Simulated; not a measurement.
# Wannier-function calculation of TaCuN₂

TaCuN₂ (4 atoms in the cell), computed with maximally localised Wannier functions of PBE bands, plane waves, PAW, no spin polarisation.

The structure derives from an entry of the Crystallography Open Database. The geometry comes from this level: r2SCAN. It belongs to a series of runs on one base structure; here: anion s p.

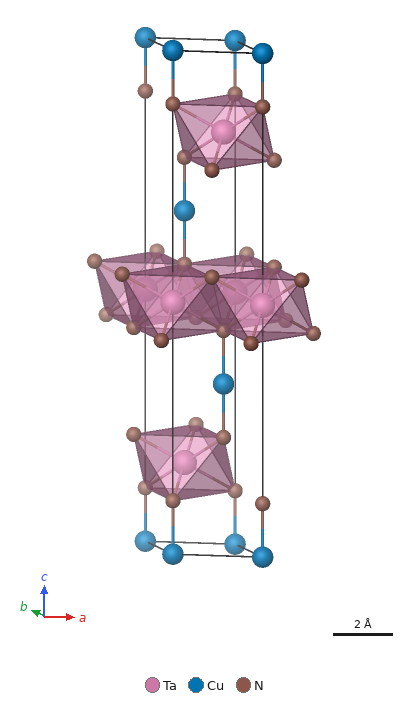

**Figure 1.** The input geometry (polyhedral view of the cell 3 times as large as that of the calculation, set on its symmetry axes, seen slightly off an axis; polyhedra are completed across the faces of the cell). An atom can appear more than once, as a periodic image.

**The input**
```yaml
crystal:
  lattice:
    - [1.5697417306, 0.9062908107, 5.7952954583]
    - [-1.5697417306, 0.9062908107, 5.7952954583]
    - [0.0, -1.8125816214, 5.7952954583]
  atoms:
    - { symbol: Ta, position: [0.5, 0.5, 0.5] }
    - { symbol: Cu, position: [0.0, 0.0, 0.0] }
    - { symbol: "N", position: [0.1061254963, 0.1061254963, 0.1061254963] }
    - { symbol: "N", position: [0.8938745037, 0.8938745037, 0.8938745037] }
kpoints:
  mp_grid: { grid: [8, 8, 8] }
  band_path:
    path:
      - [[0.0, 0.0, 0.0], [0.5, 0.5, 0.5], [0.8170293872881, 0.1829706127119, 0.5]]
      - [[0.5, -0.1829706127119, 0.1829706127119], [0.5, 1.67130824742e-17, 1.67130824742e-17], [0.0, 0.0, 0.0], [0.3414853063559, -0.3414853063559, 5.12052297431e-18]]
      - [[0.6585146936441, 3.34261649484e-17, 0.3414853063559], [0.5, 3.34261649484e-17, 0.5], [0.0, 0.0, 0.0]]
    npoints: 10
hamiltonian:
  xc: pbe
scf:
  occupations: { method: fixed }
  n_extra_bands: 6
output:
  forces: false
  stress: false
  eigenvalues: true
  wannier:
    kmesh: [6, 6, 6]
    projections: [{ species: "N", l: s, shell: 2 }, { species: "N", l: p, shell: 2 }]
    minimise: true
    write_hr: true
    conv_tol: 1.0e-08
    max_iter: 3000
```

**File wannier.win**
```
! dft wannier90 interface
! projections by site (counted from 0) and shell: 2 2S, 3 2S, 2 2P, 3 2P
! states of the run's bands (counted from 1): 9-10, combinations of 11-21
! their least projectability: 0.6160
num_bands = 8
num_wann  = 8
num_iter  = 2000
conv_tol = 1e-8
conv_window = 5
guiding_centres = true
ws_search_size = 3 2 2
write_hr = true

begin unit_cell_cart
Ang
       1.5697417305825943       0.9062908107100495             5.7952954583
      -1.5697417305825943       0.9062908107100495             5.7952954583
                      0.0      -1.8125816214200983             5.7952954583
end unit_cell_cart

begin atoms_frac
Ta                       0.5                      0.5                      0.5
Cu                       0.0                      0.0                      0.0
N               0.1061254963             0.1061254963             0.1061254963
N               0.8938745037             0.8938745037             0.8938745037
end atoms_frac

mp_grid = 6 6 6
```

Run as:
```bash
dft run input.yaml --threads 4 --pin off --max-ram 3686MiB --backend cpu --events-out ev --progress --plain --runs-dir out
```

**The program's output**
```
basis.fft_grid_basis auto: the FFT boxes are laid along the combinations [[1, 0, -1], [0, 1, -1], [0, 0, 1]] of the cell's own vectors, 3.139, 3.139 and 6.072 Å long. The dense box has 24×24×45 points. Along the cell's own vectors, as sized, it would have 45×45×45, 3.52 times as many. Of the 12 symmetry operations that the crystal satisfies within crystal.symmetry.tolerance (time reversal apart; of a slab, those that keep its plane) the dense box along the cell's own vectors carries 12, and the one as laid loses 8 of those. basis.fft_grid_basis: typed keeps the cell's own vectors: state it where this run's energies or levels are differenced outside the engine with another run's, or held beside a run that keeps those vectors.
scf.n_extra_bands = 6 over 21 filled bands (N_el = 42.0): the run solves 27 bands
Engine: dft, aarch64-unknown-linux-gnu
Pseudopotentials: kind: paw
Pseudopotential: Ta, paw, valence charge 13, recommended cutoff 420 eV (normal), Ta.paw
Pseudopotential: Cu, paw, valence charge 19, recommended cutoff 420 eV (normal), Cu.paw
Pseudopotential: N, paw, valence charge 5, recommended cutoff 420 eV (normal), N.paw
Functional definition: PBE
  parameter kappa = 0.804
  parameter beta = 0.06672455060314922
  exchange = pbe_x(kappa = kappa, mu = beta*pi^2/3)
  correlation = pbe_c(beta = beta)
Crystal: 4 atoms, lattice volume = 49.468 Å³
Basis set: ecut = 420 eV, 973 PW (Γ), FFT grids on a1−a3, a2−a3, a3
Bands: 27, of which v1, the nominal top of the filled ones, is band 21 counted from 1 (20 counted from 0)
Symmetry: 12 space group operations
Space group: R-3m (ITA 166), of the structure as read, at distance tolerance 3.7e-5 Å
k-points: 65 of 512
Non-local potential: Ta, projectors of the file, l = 0: 3, l = 1: 2, l = 2: 2, l = 3: 1
Non-local potential: Cu, projectors of the file, l = 0: 3, l = 1: 2, l = 2: 3, l = 3: 1
Non-local potential: N, projectors of the file, l = 0: 2, l = 1: 2, l = 2: 1
PAW form: soft (Blöchl's): semilocal exchange-correlation on the pseudo side does not see the compensation charge
PAW one-centre angular grid: Ta, 590 points (default); XC on 64 Gauss nodes
PAW one-centre angular grid: Cu, 590 points (default); XC on 64 Gauss nodes
PAW one-centre angular grid: N, 110 points (default); XC on 64 Gauss nodes
Initial density: superposition of atomic densities (neutral atoms: chi_scale 0, normalization atom), corrected by the library's trained network
Initial wavefunctions: pseudopotential atomic-orbital guess
Functional: x = pbe(κ = 0.804, μ = 0.2195149727645171), c = pbe(β = 0.06672455060314922)
SCF iter   1: F=—  HF=-17327.550143 eV  |F-HF|=—  |Δ(HF+E_count)|=         —  Δρ=3.69e-3  dr2=4.90e-3  ethr=1.77e-3  ⟨swp⟩=4.6  Hψ=6249  notcnv=0  defer=214
preconditioner: auto → none  [insulator: Δε(μ)=0.529 eV  Ē_g=9.247 eV  n_scr=16 (ndim 8)  ℏωp=26.9 eV  f_vac=0.002  ε∞_Penn≈9.5]
SCF iter   2: F=—  HF=-17327.552754 eV  |F-HF|=—  |Δ(HF+E_count)|=   2.61e-3  Δρ=5.20e-3  dr2=1.17e-2  ethr=1.17e-5  ⟨swp⟩=2.1  Hψ=3416  notcnv=0  defer=260
SCF iter   3: F=—  HF=-17327.551444 eV  |F-HF|=—  |Δ(HF+E_count)|=   1.31e-3  Δρ=2.81e-3  dr2=3.51e-3  ethr=1.17e-5  ⟨swp⟩=2.1  Hψ=2855  notcnv=0  defer=260
SCF iter   4: F=—  HF=-17327.551070 eV  |F-HF|=—  |Δ(HF+E_count)|=   3.74e-4  Δρ=7.93e-4  dr2=3.16e-4  ethr=8.36e-6  ⟨swp⟩=2.0  Hψ=2084  notcnv=0  defer=239
SCF iter   5: F=—  HF=-17327.551053 eV  |F-HF|=—  |Δ(HF+E_count)|=   1.75e-5  Δρ=1.62e-4  dr2=6.18e-6  ethr=7.51e-7  ⟨swp⟩=2.2  Hψ=2352  notcnv=0  defer=124
SCF iter   6: F=—  HF=-17327.551058 eV  |F-HF|=—  |Δ(HF+E_count)|=   5.02e-6  Δρ=6.86e-5  dr2=1.02e-6  ethr=1.47e-8  ⟨swp⟩=2.0  Hψ=2356  notcnv=0  defer=124
SCF iter   7: F=—  HF=-17327.551059 eV  |F-HF|=—  |Δ(HF+E_count)|=   1.09e-6  Δρ=2.05e-5  dr2=1.17e-7  ethr=2.43e-9  ⟨swp⟩=2.0  Hψ=2254  notcnv=0  defer=124
SCF iter   8: F=-17327.551059 eV  HF=-17327.551059 eV  |F-HF|=1.78e-10  |Δ(HF+E_count)|=   1.06e-7  Δρ=4.48e-6  dr2=7.30e-9  ethr=2.38e-10  ⟨swp⟩=7.8  Hψ=5289  notcnv=0
SCF 1 converged in 8 iterations: F = -17327.551059 eV  dr2 = 7.30e-9
  greatest PAW one-centre occupation: 1.000 electrons in one spin orbital (limit 2), on the Cu atom at site 1 (counted from 0), in its partial waves of l = 0
```

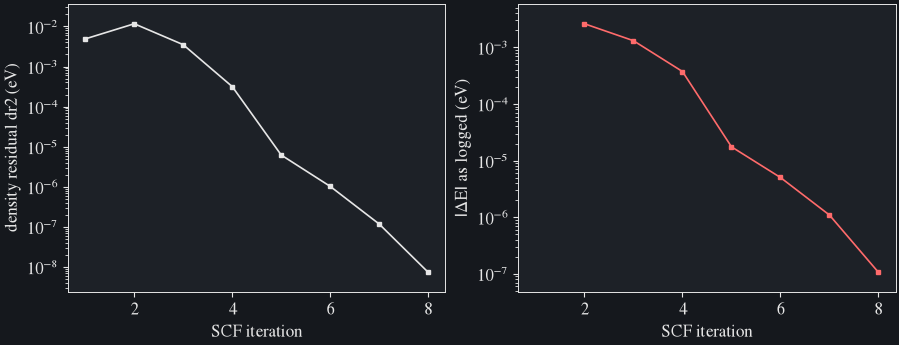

**Figure 2.** Convergence of the self-consistent field: density residual dr2 and size of the energy change against the SCF iteration. The residual comes down, with one marked jump up, by a factor of about 2.5, at step 2.

```
NSCF: frozen V_eff on 73 k-points
NSCF: frozen V_eff on 35 k-points
the Wannier pass solved 35 of the 216 points of its mesh, and has the states at the others by symmetry: states obtained by the crystal's operations at points that were solved too leave a residual of 4.37e-13 eV (read by the count's bands and the next), within 8.33e-6 eV
SCF converged after 8 iterations
Free energy (F): -17327.551059 eV
Harris-Foulkes:  -17327.551059 eV  (|F-HF|=1.78e-10)
Internal energy: -17327.551059 eV  (E = F + TS)
E sigma→0 (E₀):  -17327.551059 eV
Fermi energy:    13.031713 eV
--- Per-component energies (eV) ---
  E_band       = -570.020554
  E_kinetic    = 925.942669
  E_local      = -6075.317390  (includes V_loc(G=0)·N_el)
  E_nonlocal   = 498.031780
  E_hartree    = 2579.350485
  E_xc         = -427.086393
  E_vxc        = -470.806118  (∫ρ·V_xc dr)
  E_paw        = -10315.998526  (= ΣΔE_a)
  E_vpaw       = -606.572920  (= ΣTr[D̂ρ^β])
  E_aug_tail   = 0.000620  (compensation charges beyond the density's cutoff)
  E_ewald      = -4512.474304
  E_smearing   = -0.000000  (= −TS)
  E_closure    = 0.000000  (closes the sum)
  Σ components = -17327.551059   (vs F -17327.551059, Δ=0.00e0)
--- Band table (eV; the first three rows and the last of 65) ---
  k-point 0: bands = ["-98.8714", "-56.4813", "-56.1430", "-56.1430", "-55.7913", "-22.3827", "-22.0617", "-22.0617", "-3.2958", "-0.5330", "5.3506", "7.5495", "7.5495", "9.5676", "10.5492", "11.0914", "11.0914", "11.2599", "11.2599", "11.9883", "11.9883", "14.3007", "14.3007", "14.6198", "17.3482", "20.5287", "20.9798"]
  k-point 1: bands = ["-98.8714", "-56.4812", "-56.1438", "-56.1432", "-55.7863", "-22.3660", "-22.1567", "-22.0819", "-3.0034", "-0.6967", "5.6378", "7.3420", "7.7537", "9.5436", "10.6565", "10.9757", "11.0653", "11.1950", "11.2777", "11.4680", "11.6302", "14.5182", "14.7947", "14.9711", "17.6196", "19.6539", "20.8441"]
  k-point 2: bands = ["-98.8713", "-56.4810", "-56.1458", "-56.1437", "-55.7743", "-22.3812", "-22.3235", "-22.1303", "-2.2921", "-1.0446", "6.3601", "7.1723", "8.1990", "8.7279", "10.2717", "10.4268", "10.7118", "11.2053", "11.3349", "11.7136", "12.0338", "14.4693", "15.3667", "15.9424", "17.7385", "19.3987", "20.6595"]
  k-point 64: bands = ["-98.8714", "-56.4813", "-56.1430", "-56.1430", "-55.7912", "-22.3831", "-22.0617", "-22.0617", "-3.1068", "-0.9641", "6.6884", "7.6867", "7.6867", "8.4913", "9.6522", "10.3373", "10.3373", "11.1026", "11.1026", "13.0317", "13.0317", "14.2375", "14.2375", "16.0039", "17.6918", "19.8502", "20.5153"]
Wannier search: line search 1 of at most 3000: gauge-dependent spread (as the search counts it) 3.1693626 Å², largest recent change 1.5e-1 Å² and fall left 1.4e-4 Å² against conv_tol 1.0e-8 Å², 0 stops escaped
```

**File wannier.spreads.toml**
```
omega_i_ang2 = 14.432507881099411
omega_d_ang2 = 0.03990186997559349
omega_od_ang2 = 1.7273590200874929
omega_total_ang2 = 16.199768771162496
least_projectability = 0.6159863803124596
b_vectors_match_mmn = true
n_iter = 35
converged = true
rejected_fitted_steps = 2

[[wannier]]
r = [0.00000011553403342597458, 0.0000001629216650947953, 15.955461834139175]
spread = 1.8448767456756343

[[wannier]]
r = [0.000000045909725500885244, -0.000000010724423250666912, 1.4304245442838763]
spread = 1.8448767664706271

[[wannier]]
r = [0.3464107946296436, -0.20000023342448012, 2.0981062966714386]
spread = 2.0850019547613003

[[wannier]]
r = [-0.000000044517156916023295, -0.4000007228977244, 15.287780248534103]
spread = 2.0850020577667863

[[wannier]]
r = [-0.0000002841489056508363, 0.40000058242015646, 2.098106126573081]
spread = 2.085002630797539

[[wannier]]
r = [0.3464105569265984, 0.20000032120868777, 15.287780114575249]
spread = 2.085002633682336

[[wannier]]
r = [-0.3464106353509944, 0.20000024688663906, 15.287780311379363]
spread = 2.0850029224676803

[[wannier]]
r = [-0.3464105736357034, -0.2000003334796648, 2.0981060231241697]
spread = 2.085003059538928

[[curvature_check]]
after_line_search = 16
omega_tilde_before_ang2 = 1.9669970380491268
krylov_steps = 40
lowest_ritz_value_ang2 = -0.5142672548316776
residual_ang2 = 6.1269523311578386e-18
settled = true
first_negative_step = 4
curvature_along_ang2 = -0.5053088659194432
angle_rad = 0.564660417693607
omega_tilde_after_ang2 = 1.8749961562320738
outcome = "escaped"

[[curvature_check]]
after_line_search = 35
omega_tilde_before_ang2 = 1.7672608900630864
krylov_steps = 29
lowest_ritz_value_ang2 = 0.12225853673367881
residual_ang2 = 1.4091224477443692e-9
settled = true
outcome = "no-negative-curvature"
```

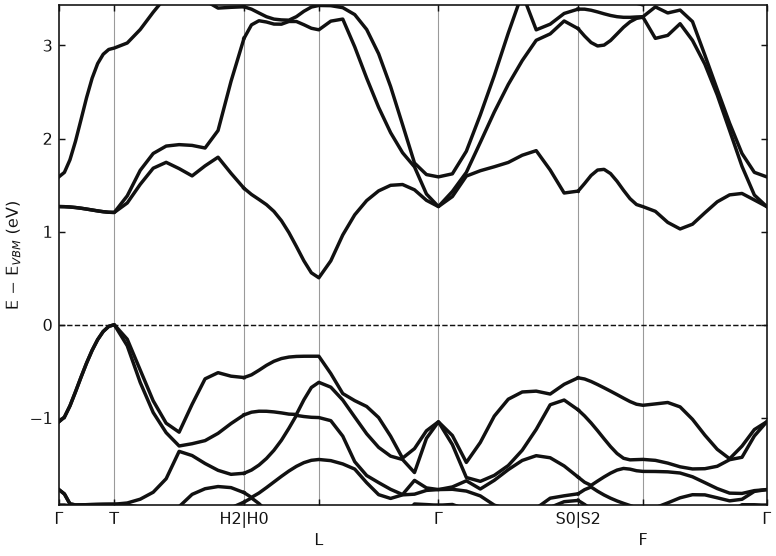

**Figure 3.** Band structure along Γ–T–H2|H0–L–Γ–S0|S2–F–Γ, with energies from the valence-band top. There is a gap of 0.50 eV on this path, indirect, from T to L.

**Summary**

| quantity | value |
| --- | --- |
| outcome | converged |
| space group (tolerance 0.01 Å) | R-3m (166) |
| electrons treated | 42 |
| free energy | −17327.5511 eV |
| total spread of the Wannier functions | 16.200 Å² |
| Fermi energy | 13.032 eV |
| gap on the k-point mesh | 0.50 eV |
| hardware | 4 threads of Arm Neoverse V2, 24 GiB of memory available, shared host |
| wall time | 2.9 s (CPU time 10 s) |
| peak memory | 0.38 GiB |

**Remarks**

Spin–orbit coupling is left out, which matters for Ta.
